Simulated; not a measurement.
# CH₇GaSSi: one molecule under many settings, part 2 of 2

Gaussian basis; the settings change from run to run. The steps go on from the part before.

## (7) wB97/def2-TZVP

This run has charge +1, multiplicity 2, coordinates scaled by 0.92, finite nuclei.

Contents of in.yaml:

```yaml
crystal:
  periodic: [false, false, false]
  atoms:
    - {symbol: S, position_ang: [-1.232080, 2.428811, 0.389802]}
    - {symbol: Si, position_ang: [0.121184, 0.994176, 0.384147]}
    - {symbol: C, position_ang: [-0.439812, -0.495538, -0.237356]}
    - {symbol: Ga, position_ang: [0.762302, -1.845153, -0.078315]}
    - {symbol: H, position_ang: [-1.369952, 2.441192, -0.838858]}
    - {symbol: H, position_ang: [0.463293, 0.883536, 1.703712]}
    - {symbol: H, position_ang: [1.223941, 1.395822, -0.320997]}
    - {symbol: H, position_ang: [-0.657554, -0.367310, -1.212250]}
    - {symbol: H, position_ang: [-1.282599, -0.742494, 0.254268]}
    - {symbol: H, position_ang: [1.716708, -2.081432, -1.136381]}
    - {symbol: H, position_ang: [0.754736, -2.664049, 1.111087]}
basis:
  gaussian: {orbitals: def2-TZVP, nuclear_model: gaussian}
total_charge: 1
magnetization: {spin_polarized: true, initial_magnetization: 1}
hamiltonian: {xc: {name: wB97}}
```

Started as:

```
$ dft run in.yaml --threads 4 --pin off --events-out ev --progress --plain --max-ram 10444MiB
```

The log of the run, cut to the lines that bear on the results:

```text
Functional definition: wB97
  name "wB97"
  cite "Chai & Head-Gordon, J. Chem. Phys. 128, 084106 (2008) doi:10.1063/1.2834918"
  cite "Becke, J. Chem. Phys. 107, 8554 (1997) doi:10.1063/1.475007"
[...]
  # The coefficients of nought are those of the uniform gas.
[...]
      + integral(e_c_pw_opposite_spin*poly(b97_u_opposite, 1, cos1, cos2, cos3, cos4))
1369 factors; their error is unknown
476 factors; integrals over basis functions are off by at most 1.6e-5 eV
[...]
mean field -72235.54714698 eV, -2654.6073946392 hartree, gradient 3.0e-5 eV, S^2 0.760870; 2 other end points of the search recorded, 0 dependent functions left out
reference -72235.54713432 eV, -2654.6073941739 hartree; 37, 36 occupied and 158, 159 virtual orbitals, 1369 factors
Total energy: -72235.54713432 eV, -2654.6073941739 hartree
```

Wall time 6.5 s (4 threads of AMD EPYC 9R45, shared host); peak memory 0.7 GiB.

⟨S²⟩ 0.761.

## (8) revPBE0/def2-mTZVPP

Set apart from the defaults: a grid of angular degree 11, a point charge of 2.00 e beside it.

Contents of in.yaml:

```yaml
crystal:
  periodic: [false, false, false]
  atoms:
    - {symbol: S, position_ang: [-1.339217, 2.640012, 0.423698]}
    - {symbol: Si, position_ang: [0.131722, 1.080626, 0.417552]}
    - {symbol: C, position_ang: [-0.478056, -0.538628, -0.257996]}
    - {symbol: Ga, position_ang: [0.828589, -2.005601, -0.085125]}
    - {symbol: H, position_ang: [-1.489079, 2.653469, -0.911802]}
    - {symbol: H, position_ang: [0.503580, 0.960365, 1.851861]}
    - {symbol: H, position_ang: [1.330371, 1.517198, -0.348909]}
    - {symbol: H, position_ang: [-0.714732, -0.399250, -1.317663]}
    - {symbol: H, position_ang: [-1.394129, -0.807058, 0.276379]}
    - {symbol: H, position_ang: [1.865987, -2.262427, -1.235197]}
    - {symbol: H, position_ang: [0.820366, -2.895706, 1.207704]}
basis:
  gaussian: {orbitals: def2-mTZVPP, final_grid: {core_spheres: 5, valence_spheres: 4, degree: 11}, point_charges: [{charge: 2.00, position_ang: [5.556, 0.528, -0.724]}]}
hamiltonian: {xc: {name: revPBE0}}
output: {forces: true}
```

The command is unchanged.

The log of the run, cut to the lines that bear on the results:

```text
Functional definition: revPBE0
  name "revPBE0"
  cite "Zhang & Yang, Phys. Rev. Lett. 80, 890 (1998) doi:10.1103/PhysRevLett.80.890"
  cite "Adamo & Barone, J. Chem. Phys. 110, 6158 (1999) doi:10.1063/1.478522"
  cite "Perdew, Burke & Ernzerhof, Phys. Rev. Lett. 77, 3865 (1996) doi:10.1103/PhysRevLett.77.3865"
[...]
1343 factors; integrals over basis functions are off by at most 1.3e-3 eV
[...]
mean field -72236.24655607 eV, -2654.6330974490 hartree, gradient 1.7e-5 eV, S^2 0.000000; 0 other end points of the search recorded, 0 dependent functions left out
[...]
reference -72236.24659512 eV, -2654.6330988842 hartree; 37, 37 occupied and 107, 107 virtual orbitals, 1343 factors
Total energy: -72236.24659512 eV, -2654.6330988842 hartree
Atom 0 at    -1.339217     2.640012     0.423698 Å, force     0.136143     0.051169     0.010036 eV/Å
Atom 1 at     0.131722     1.080626     0.417552 Å, force    -0.773891     0.097896     0.307085 eV/Å
Atom 2 at    -0.478056    -0.538628    -0.257996 Å, force     0.363724    -0.234468    -0.219262 eV/Å
Atom 3 at     0.828589    -2.005601    -0.085125 Å, force    -0.727714    -0.251487     0.291029 eV/Å
Atom 4 at    -1.489079     2.653469    -0.911802 Å, force    -0.071354    -0.001078    -0.095691 eV/Å
Atom 5 at     0.503580     0.960365     1.851861 Å, force     0.227225    -0.012835    -0.017680 eV/Å
Atom 6 at     1.330371     1.517198    -0.348909 Å, force     0.471280    -0.047625    -0.137703 eV/Å
Atom 7 at    -0.714732    -0.399250    -1.317663 Å, force    -0.049641     0.139261    -0.034989 eV/Å
Atom 8 at    -1.394129    -0.807058     0.276379 Å, force    -0.030349     0.032788     0.087564 eV/Å
Atom 9 at     1.865987    -2.262427    -1.235197 Å, force     0.425731     0.187192    -0.086052 eV/Å
Atom 10 at     0.820366    -2.895706     1.207704 Å, force     0.191237     0.048441    -0.088208 eV/Å
Dipole moment:    -0.634593    -0.202395    -0.141211 e Å
```

Wall time 0.9 s (4 threads of AMD EPYC 9R45, shared host); peak memory 0.38 GiB.

Largest force 0.838 eV/Å, dipole 3.27 D.

## (9) r2SCAN0/6-31G

This run has charge +1, multiplicity 2, restricted open-shell orbitals, atoms shaken by 0.15 Å, D3(BJ) dispersion, the search for lower states set to full.

Contents of in.yaml:

```yaml
crystal:
  periodic: [false, false, false]
  atoms:
    - {symbol: S, position_ang: [-1.126788, 2.773497, 0.449632]}
    - {symbol: Si, position_ang: [0.084396, 0.598249, 0.268302]}
    - {symbol: C, position_ang: [-0.372000, -0.599719, -0.219629]}
    - {symbol: Ga, position_ang: [0.675929, -2.169163, 0.023427]}
    - {symbol: H, position_ang: [-1.532324, 2.644621, -0.952129]}
    - {symbol: H, position_ang: [0.360040, 0.853227, 1.754367]}
    - {symbol: H, position_ang: [1.412501, 1.443241, -0.438892]}
    - {symbol: H, position_ang: [-0.741961, -0.327736, -1.072618]}
    - {symbol: H, position_ang: [-1.136870, -0.880000, 0.211726]}
    - {symbol: H, position_ang: [2.019372, -2.233797, -1.258293]}
    - {symbol: H, position_ang: [0.921412, -2.991865, 1.248959]}
basis:
  gaussian: {orbitals: 6-31G}
total_charge: 1
magnetization: {spin_polarized: false, initial_magnetization: 1}
hamiltonian: {xc: {name: r2SCAN0}, dispersion: d3bj}
scf: {lower_state_search: full}
```

Launched as before.

The log of the run, cut to the lines that bear on the results:

```text
Warning: the engine holds no damping parameters fitted to this dispersion correction and functional, so the run takes those fitted to r2scan0 beside the three-body term, which d3bj leaves out (hamiltonian.dispersion, under Limitations)
Functional definition: r2SCAN0
  name "r2SCAN0"
  cite "Bursch, Neugebauer, Ehlert & Grimme, J. Chem. Phys. 156, 134105 (2022) doi:10.1063/5.0086040"
  cite "Furness, Kaplan, Ning, Perdew & Sun, J. Phys. Chem. Lett. 11, 8208 (2020) doi:10.1021/acs.jpclett.0c02405"
  cite "Furness, Kaplan, Ning, Perdew & Sun, J. Phys. Chem. Lett. 11, 9248 (2020) doi:10.1021/acs.jpclett.0c03077"
  parent r2scan
[...]
881 factors; integrals over basis functions are off by at most 7.0e-4 eV
[...]
mean field -72209.44335536 eV, -2653.6480979910 hartree, gradient 1.5e-5 eV, S^2 0.750000; 10 other end points of the search recorded, 0 dependent functions left out
reference -72209.44337095 eV, -2653.6480985638 hartree; 37, 36 occupied and 41, 42 virtual orbitals, 881 factors
Total energy: -72209.53666352 eV, -2653.6515270024 hartree
```

It took 5.5 s on 4 threads of AMD EPYC 9R45, shared host; peak memory 0.4 GiB.

## (10) wB97X-V/STO-3G

Set apart from the defaults: charge -1, multiplicity 2, coordinates scaled by 0.96, finite nuclei, relativity set to scalar.

Contents of in.yaml:

```yaml
crystal:
  periodic: [false, false, false]
  atoms:
    - {symbol: S, position_ang: [-1.285648, 2.534412, 0.406750]}
    - {symbol: Si, position_ang: [0.126453, 1.037401, 0.400850]}
    - {symbol: C, position_ang: [-0.458934, -0.517083, -0.247676]}
    - {symbol: Ga, position_ang: [0.795445, -1.925377, -0.081720]}
    - {symbol: H, position_ang: [-1.429516, 2.547330, -0.875330]}
    - {symbol: H, position_ang: [0.483436, 0.921951, 1.777787]}
    - {symbol: H, position_ang: [1.277156, 1.456510, -0.334953]}
    - {symbol: H, position_ang: [-0.686143, -0.383280, -1.264957]}
    - {symbol: H, position_ang: [-1.338364, -0.774776, 0.265324]}
    - {symbol: H, position_ang: [1.791348, -2.171930, -1.185789]}
    - {symbol: H, position_ang: [0.787551, -2.779877, 1.159395]}
basis:
  gaussian: {orbitals: STO-3G, nuclear_model: gaussian}
total_charge: -1
magnetization: {spin_polarized: true, initial_magnetization: 1}
hamiltonian: {xc: {name: wB97X-V}, pseudopotentials: {relativity: scalar}}
output: {forces: true}
```

Launched as before.

The log of the run, cut to the lines that bear on the results:

```text
Functional definition: wB97X-V
  name "wB97X-V"
  cite "Mardirossian & Head-Gordon, Phys. Chem. Chem. Phys. 16, 9904 (2014) doi:10.1039/C3CP54374A"
  cite "Becke, J. Chem. Phys. 107, 8554 (1997) doi:10.1063/1.475007"
  cite "Vydrov & Van Voorhis, J. Chem. Phys. 133, 244103 (2010) doi:10.1063/1.3521275"
[...]
      + integral(e_c_pw_opposite_spin*poly(b97_u_opposite, cos0, cos1)) + vv10(b, c)
545 factors; integrals over basis functions are off by at most 3.5e-5 eV
218 factors; integrals over basis functions are off by at most 1.3e-6 eV
[...]
mean field -71829.46323995 eV, -2639.6840863091 hartree, gradient 8.7e-8 eV, S^2 0.751321; 6 other end points of the search recorded, 0 dependent functions left out
[...]
reference -71829.46323862 eV, -2639.6840862603 hartree; 38, 37 occupied and 10, 11 virtual orbitals, 545 factors
Total energy: -71829.46323862 eV, -2639.6840862603 hartree
[...]
Atom 1 at     0.126453     1.037401     0.400850 Å, force     1.862761    -0.458308     0.786245 eV/Å
Atom 2 at    -0.458934    -0.517083    -0.247676 Å, force     1.831125    -2.006252     0.216889 eV/Å
Atom 3 at     0.795445    -1.925377    -0.081720 Å, force     1.515744    -1.404512     0.249593 eV/Å
Atom 4 at    -1.429516     2.547330    -0.875330 Å, force    -0.325882     0.049097    -2.185904 eV/Å
Atom 5 at     0.483436     0.921951     1.777787 Å, force     0.148749     0.131176     0.383787 eV/Å
Atom 6 at     1.277156     1.456510    -0.334953 Å, force     0.320947     0.400915    -0.154018 eV/Å
Atom 7 at    -0.686143    -0.383280    -1.264957 Å, force    -0.789335     0.179249    -1.812763 eV/Å
Atom 8 at    -1.338364    -0.774776     0.265324 Å, force    -1.835890    -0.474042     0.646802 eV/Å
Atom 9 at     1.791348    -2.171930    -1.185789 Å, force    -1.633062     0.485210     1.722092 eV/Å
Atom 10 at     0.787551    -2.779877     1.159395 Å, force    -0.054476     1.436537    -1.935580 eV/Å
Dipole moment:    -0.516327     1.250039    -0.038936 e Å
```

Run time: 6 s. Hardware: 4 threads of AMD EPYC 9R45, shared host; peak memory 0.37 GiB.

Largest force 2.860 eV/Å, ⟨S²⟩ 0.751.

## (11) The runs in one table

```csv
level,charge,multiplicity,geometry,functions,energy (eV),time
rPW86-PBE/def2-TZVPD,0,1,relaxed,243,-72278.598,4.4 s
B2GP-PLYP/def2-SVPD,0,1,relaxed,165,-72204.352,1.8 s
B2GP-PLYP/def2-TZVPP,0,1,shaken,261,-72219.439,2.6 s
B97/cc-pVDZ,1,2,shaken,112,-72223.965,8 s
B2PLYP/def2-TZVP,0,1,"relaxed, point charge",195,-72225.898,4 s
wB97/def2-TZVP,1,2,scaled,195,-72235.547,6.5 s
revPBE0/def2-mTZVPP,0,1,"relaxed, point charge",144,-72236.247,0.9 s
r2SCAN0/6-31G,1,2,shaken,78,-72209.537,5.5 s
wB97X-V/STO-3G,-1,2,scaled,48,-71829.463,6 s
```

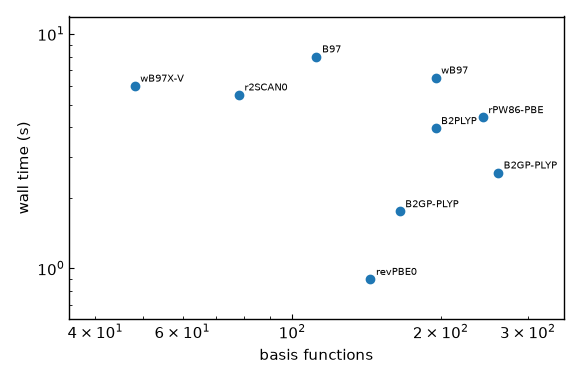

Wall time against the number of basis functions (shared host).

## (12) Summary of results

What follows sums up all 2 parts.

| quantity | value |
| --- | --- |
| runs | 9 |
| quickest | revPBE0/def2-mTZVPP, 0.9 s |
| slowest | B97/cc-pVDZ, 8 s |
| spread of total energies, same state and geometry | 74.2 eV |

What this shows: B97/cc-pVDZ took 9 times as long as revPBE0/def2-mTZVPP. The jobs differ in tasks and options as well as level. Total energies at one charge and spin differ by 74 eV between levels, so only differences within one level mean anything. At the PBE0-D4/def2-TZVP geometry and in the same state, the sound runs without point charges leave forces up to 0.41 eV/Å (rPW86-PBE/def2-TZVPD).
